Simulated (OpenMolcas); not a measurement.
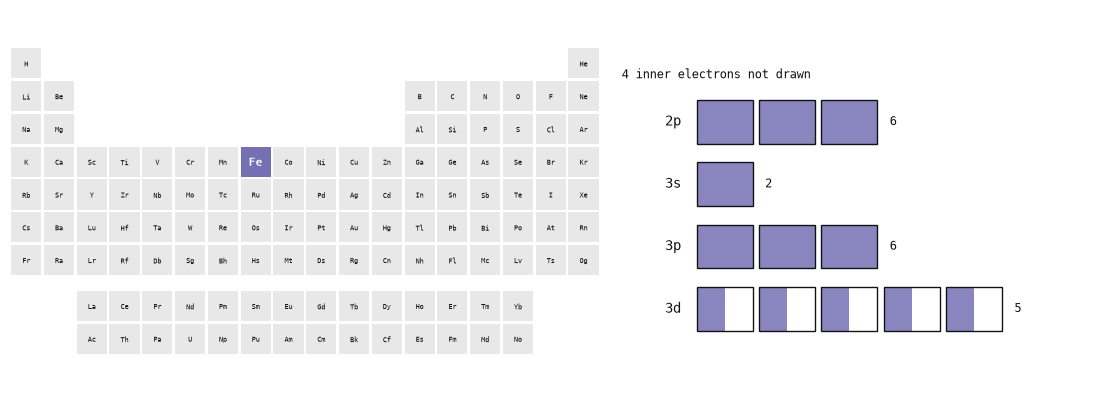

Left, the place of iron in the periodic table; right, the outer shells of the leading configuration of the lowest level: a box for each of the 2l + 1 orbitals, shaded by the share of the shell that is filled, with the electron count at the right.

# Run report: Fe³⁺, multiconfigurational calculation (part 1 of 2)

Fe³⁺, among 6 point charges of −1.5 e at 1.93 Å, trigonal antiprism (D3d), axial distortion 0.97, whose field is part of the energies. Computed at this level: state-averaged CASSCF, active space 5 electrons in the shell 3d, basis ANO-RCC-VDZP, DKH2 scalar Hamiltonian, spin-orbit coupling by RASSI with atomic mean-field integrals (OpenMolcas).

**The input**
```
&GATEWAY
Coord
1

Fe 0.0 0.0 0.0
Basis=ANO-RCC-VDZP
Group=XYZ
NoMove
AngMom=0.0 0.0 0.0
AMFI
XField
3 Angstrom 0
0.000000 1.543261 1.158985 -1.500000
1.336503 -0.771630 1.158985 -1.500000
1.336503 0.771630 -1.158985 -1.500000
&SEWARD
&RASSCF
FileOrb=start.orb
Symmetry=1
Spin=6
nActEl=5 0 0
Inactive=3 6
Ras2=5 0
CIRoot=1 1 1
SDav=1
CIMx=300
Iter=120 100
PrWF=0.3
OrbListing=Nothing
MaxOrb=0
>>> COPY $Project.JobIph JOB001
&RASSCF
FileOrb=start.orb
Symmetry=1
Spin=4
nActEl=5 0 0
Inactive=3 6
Ras2=5 0
CIRoot=24 24 1
SDav=24
CIMx=300
Iter=120 100
PrWF=0.3
OrbListing=Nothing
MaxOrb=0
>>> COPY $Project.JobIph JOB002
&RASSCF
FileOrb=start.orb
Symmetry=1
Spin=2
nActEl=5 0 0
Inactive=3 6
Ras2=5 0
CIRoot=75 75 1
SDav=75
CIMx=300
Iter=120 100
PrWF=0.3
OrbListing=Nothing
MaxOrb=0
>>> COPY $Project.JobIph JOB003
&RASSI
NrOfJobIphs=3 1 24 75
1
1 2 3 4 5 6 7 8 9 10 11 12 13 14 15 16 17 18 19 20 21 22 23 24
1 2 3 4 5 6 7 8 9 10 11 12 13 14 15 16 17 18 19 20 21 22 23 24 25 26 27
28 29 30 31 32 33 34 35 36 37 38 39 40 41 42 43 44 45 46 47 48 49 50 51
52 53 54 55 56 57 58 59 60 61 62 63 64 65 66 67 68 69 70 71 72 73 74 75
IphNames
JOB001
JOB002
JOB003
EJob
SpinOrbit
DIPRint=1.0
SOCoupling=1000.0
Subsets=2
Property=9
'ANGMOM' 1 'ANGMOM' 2 'ANGMOM' 3 'MLTPL  1' 1 'MLTPL  1' 2 'MLTPL  1' 3
'AMFI' 1 'AMFI' 2 'AMFI' 3
SOProperty=3
'ANGMOM' 1 'ANGMOM' 2 'ANGMOM' 3
```

The file start.orb holds starting orbitals from an earlier step. A driver script formed the levels outside the program, from RASSI's spin-orbit matrix and the active-space energies, averaged over the components of each term or state.

Command:
```bash
OMP_NUM_THREADS=1 MOLCAS_MEM=1689 MOLCAS_PROJECT=a pymolcas a.inp > a.log  # once for each step of the input, in one work folder
```

**The program's output (extracts)**
```
--- SEWARD ---
Basis set label: FE.ANO-RCC...5S4P2D1F.

      Electronic valence basis set:
      ------------------
      Associated Effective Charge  26.000000 au
      Associated Actual Charge     26.000000 au
      Nuclear Model: Point charge

      Shell  nPrim  nBasis  Cartesian Spherical Contaminant
         s      21       5        X
         p      15       4        X
         d      10       2                 X
         f       6       1                 X
                  Relativistic Douglas-Kroll-Hess integrals:
                    - DKH order of Hamiltonian: 2
                    - DKH order of Properties : 0
                  Atomic mean-field integrals
--- RASSCF ---
Wave function specifications:
      -----------------------------

      Number of closed shell electrons          18
      Number of electrons in active shells       5
      Max number of holes in RAS1 space          0
      Max nr of electrons in RAS3 space          0
      Number of inactive orbitals                9
      Number of active orbitals                  5
      Number of secondary orbitals              20
      Spin quantum number                      2.5
      State symmetry                             1
Orbital specifications:
      -----------------------

      Symmetry species                           1   2
                                                ag  au
      Frozen orbitals                            0   0
      Inactive orbitals                          3   6
      Active orbitals                            5   0
      RAS1 orbitals                              0   0
      RAS2 orbitals                              5   0
      RAS3 orbitals                              0   0
      Secondary orbitals                         7  13
      Deleted orbitals                           0   0
      Number of basis functions                 15  19
      Number of CSFs                             1
      Number of root(s) required                 1
      Iter CI   SX   CI       RASSCF       Energy    max ROT     max BLB   max BLB  Level Ln srch  Step   QN
          iter iter root      energy       change     param      element    value   shift minimum  type update
 Nr of preliminary CI iterations:   1
      Total energies have been shifted. Add                -1000.00 au
        1   1    7    1  -276.60250036    0.00E+00   1.88E-01*   6  12 2 -3.85E-01*  0.00   0.00    SX    NO
        2   1    7    1  -276.84527253   -2.43E-01* -5.65E-02    5  11 2  2.81E-01*  0.36   0.00    SX    NO
        3   1    6    1  -276.87750739   -3.22E-02* -2.78E-02    6  12 2 -7.48E-02*  0.20   0.00    SX    NO
        4   1    6    1  -276.88160953   -4.10E-03* -1.26E-02    5  11 2  4.24E-02*  0.27   0.00    SX    NO
        5   1    6    1  -276.88259883   -9.89E-04* -3.98E-03    6  12 2 -1.85E-02*  0.24   0.69    QN   YES
        6   1    5    1  -276.88285919   -2.60E-04*  5.34E-05    3  12 2  1.41E-04*  0.25   1.01    QN   YES
        7   1    4    1  -276.88285922   -2.84E-08* -8.62E-06    5   8 2 -1.75E-05   0.25   1.06    QN   YES
        8   1    3    1  -276.88285922   -3.87E-10  -2.22E-06    5  11 2  3.74E-06   0.25   1.07    QN   YES
      Convergence after  8 iterations
        9   1    3    1  -276.88285922   -7.96E-12  -2.22E-06    6  10 1 -3.34E-07   0.25   1.07    QN   YES
      Natural orbitals and occupation numbers for root  1
      sym 1:   1.000000   1.000000   1.000000   1.000000   1.000000
::    RASSCF root number  1 Total energy:  -1276.88285922
--- RASSCF ---
Wave function specifications:
      -----------------------------

      Number of closed shell electrons          18
      Number of electrons in active shells       5
      Max number of holes in RAS1 space          0
      Max nr of electrons in RAS3 space          0
      Number of inactive orbitals                9
      Number of active orbitals                  5
      Number of secondary orbitals              20
      Spin quantum number                      1.5
      State symmetry                             1
Orbital specifications:
      -----------------------

      Symmetry species                           1   2
                                                ag  au
      Frozen orbitals                            0   0
      Inactive orbitals                          3   6
      Active orbitals                            5   0
      RAS1 orbitals                              0   0
      RAS2 orbitals                              5   0
      RAS3 orbitals                              0   0
      Secondary orbitals                         7  13
      Deleted orbitals                           0   0
      Number of basis functions                 15  19
      Number of CSFs                            24
      Number of root(s) required                24
      Iter CI   SX   CI       RASSCF       Energy    max ROT     max BLB   max BLB  Level Ln srch  Step   QN
          iter iter root      energy       change     param      element    value   shift minimum  type update
 Nr of preliminary CI iterations:   1
      Total energies have been shifted. Add                -1000.00 au
        1   1    6    0  -276.66610779    0.00E+00   1.55E-02    7  14 1 -2.37E-02*  0.24   0.00    SX    NO
        2   1    6    0  -276.66743200   -1.32E-03* -3.91E-03    6  12 2 -2.18E-02*  0.22   0.00    SX    NO
        3   1    6    0  -276.66759607   -1.64E-04* -2.63E-03    4  11 2  6.35E-03*  0.23   0.00    SX    NO
        4   1    6    0  -276.66762993   -3.39E-05* -1.12E-03    6  12 2 -3.88E-03*  0.22   0.00    SX    NO
        5   1    6    0  -276.66763758   -7.65E-06* -3.87E-04    4  11 2  1.72E-03*  0.22   0.67    QN   YES
        6   1    3    0  -276.66763993   -2.35E-06*  5.76E-06    6  12 2 -1.64E-05   0.22   1.00    QN   YES
        7   1    3    0  -276.66763993   -4.41E-10  -1.16E-06    6  12 2 -4.39E-06   0.22   1.23    QN   YES
      Convergence after  7 iterations
        8   1    3    0  -276.66763993   -1.68E-11  -1.16E-06    6   9 2  3.89E-08   0.22   1.23    QN   YES
      Natural orbitals and occupation numbers for root  1
      sym 1:   1.337469   0.662531   1.000000   0.662527   1.337473
      Natural orbitals and occupation numbers for root  2
      sym 1:   1.187333   0.813338   1.009915   0.508256   1.481158
      Natural orbitals and occupation numbers for root  3
      sym 1:   1.177334   0.498308   1.477698   0.822666   1.023994
::    RASSCF root number  1 Total energy:  -1276.71832959
::    RASSCF root number  2 Total energy:  -1276.71801829
::    RASSCF root number  3 Total energy:  -1276.71801829
::    RASSCF root number  4 Total energy:  -1276.71442836
::    RASSCF root number  5 Total energy:  -1276.71403259
::    RASSCF root number  6 Total energy:  -1276.71403259
::    RASSCF root number  7 Total energy:  -1276.71296862
::    RASSCF root number  8 Total energy:  -1276.71296862
::    RASSCF root number  9 Total energy:  -1276.71247949
::    RASSCF root number 10 Total energy:  -1276.68210916
::    RASSCF root number 11 Total energy:  -1276.68200738
::    RASSCF root number 12 Total energy:  -1276.68200737
::    RASSCF root number 13 Total energy:  -1276.67383399
::    RASSCF root number 14 Total energy:  -1276.67343588
::    RASSCF root number 15 Total energy:  -1276.67343587
::    RASSCF root number 16 Total energy:  -1276.67071407
::    RASSCF root number 17 Total energy:  -1276.67071406
::    RASSCF root number 18 Total energy:  -1276.59986580
::    RASSCF root number 19 Total energy:  -1276.59986580
::    RASSCF root number 20 Total energy:  -1276.59930960
::    RASSCF root number 21 Total energy:  -1276.59537066
::    RASSCF root number 22 Total energy:  -1276.59537065
::    RASSCF root number 23 Total energy:  -1276.59519468
::    RASSCF root number 24 Total energy:  -1276.59484698
--- RASSCF ---
Wave function specifications:
      -----------------------------

      Number of closed shell electrons          18
      Number of electrons in active shells       5
      Max number of holes in RAS1 space          0
      Max nr of electrons in RAS3 space          0
      Number of inactive orbitals                9
      Number of active orbitals                  5
      Number of secondary orbitals              20
      Spin quantum number                      0.5
      State symmetry                             1
Orbital specifications:
      -----------------------

      Symmetry species                           1   2
                                                ag  au
      Frozen orbitals                            0   0
      Inactive orbitals                          3   6
      Active orbitals                            5   0
      RAS1 orbitals                              0   0
      RAS2 orbitals                              5   0
      RAS3 orbitals                              0   0
      Secondary orbitals                         7  13
      Deleted orbitals                           0   0
      Number of basis functions                 15  19
      Number of CSFs                            75
      Number of root(s) required                75
      Iter CI   SX   CI       RASSCF       Energy    max ROT     max BLB   max BLB  Level Ln srch  Step   QN
          iter iter root      energy       change     param      element    value   shift minimum  type update
 Nr of preliminary CI iterations:   1
      Total energies have been shifted. Add                -1000.00 au
        1   1    6    0  -276.53943175    0.00E+00   8.61E-03    6  13 1 -1.30E-02*  0.22   0.00    SX    NO
        2   1    6    0  -276.53990884   -4.77E-04* -2.31E-03    6  12 2 -1.34E-02*  0.21   0.00    SX    NO
        3   1    6    0  -276.53997129   -6.24E-05* -1.53E-03    4  11 2  4.09E-03*  0.21   0.00    SX    NO
        4   1    6    0  -276.53998479   -1.35E-05* -6.79E-04    6  12 2 -2.51E-03*  0.21   0.00    SX    NO
        5   1    6    0  -276.53998800   -3.21E-06* -2.36E-04    4  11 2  1.15E-03*  0.21   0.67    QN   YES
        6   1    3    0  -276.53998904   -1.04E-06*  2.85E-06    6  12 2 -1.04E-05   0.21   1.00    QN   YES
        7   1    3    0  -276.53998904   -1.49E-10   5.94E-07    6  12 2 -2.56E-06   0.21   1.22    QN   YES
      Convergence after  7 iterations
        8   1    3    0  -276.53998904   -2.50E-12   5.94E-07    6   9 1  3.14E-08   0.21   1.22    QN   YES
      Natural orbitals and occupation numbers for root  1
      sym 1:   1.488592   0.483740   1.482546   0.525969   1.019152
      Natural orbitals and occupation numbers for root  2
      sym 1:   1.020341   0.516045   1.476641   0.492851   1.494123
      Natural orbitals and occupation numbers for root  3
      sym 1:   1.487008   0.511240   1.003505   0.511239   1.487007
::    RASSCF root number  1 Total energy:  -1276.64727602
::    RASSCF root number  2 Total energy:  -1276.64727601
::    RASSCF root number  3 Total energy:  -1276.64715820
::    RASSCF root number  4 Total energy:  -1276.64520444
::    RASSCF root number  5 Total energy:  -1276.64388405
::    RASSCF root number  6 Total energy:  -1276.64383907
::    RASSCF root number  7 Total energy:  -1276.64383907
::    RASSCF root number  8 Total energy:  -1276.64356384
::    RASSCF root number  9 Total energy:  -1276.64322000
::    RASSCF root number 10 Total energy:  -1276.64322000
::    RASSCF root number 11 Total energy:  -1276.64236625
::    RASSCF root number 12 Total energy:  -1276.64236625
::    RASSCF root number 13 Total energy:  -1276.64056759
::    RASSCF root number 14 Total energy:  -1276.61834255
::    RASSCF root number 15 Total energy:  -1276.61834255
::    RASSCF root number 16 Total energy:  -1276.61821303
::    RASSCF root number 17 Total energy:  -1276.61186242
::    RASSCF root number 18 Total energy:  -1276.61186242
::    RASSCF root number 19 Total energy:  -1276.60425818
::    RASSCF root number 20 Total energy:  -1276.60425818
::    RASSCF root number 21 Total energy:  -1276.60417456
::    RASSCF root number 22 Total energy:  -1276.60102943
::    RASSCF root number 23 Total energy:  -1276.59835083
::    RASSCF root number 24 Total energy:  -1276.59835082
::    RASSCF root number 25 Total energy:  -1276.59780740
::    RASSCF root number 26 Total energy:  -1276.58855623
::    RASSCF root number 27 Total energy:  -1276.58855623
::    RASSCF root number 28 Total energy:  -1276.58775516
::    RASSCF root number 29 Total energy:  -1276.58574573
::    RASSCF root number 30 Total energy:  -1276.58574572
```

(Continued in part 2.) Outcome of the run: converged.

The OpenMolcas run behind this took 25 s on one thread of Intel Xeon Platinum 8488C (Sapphire Rapids). The host was shared, so the time is rough.
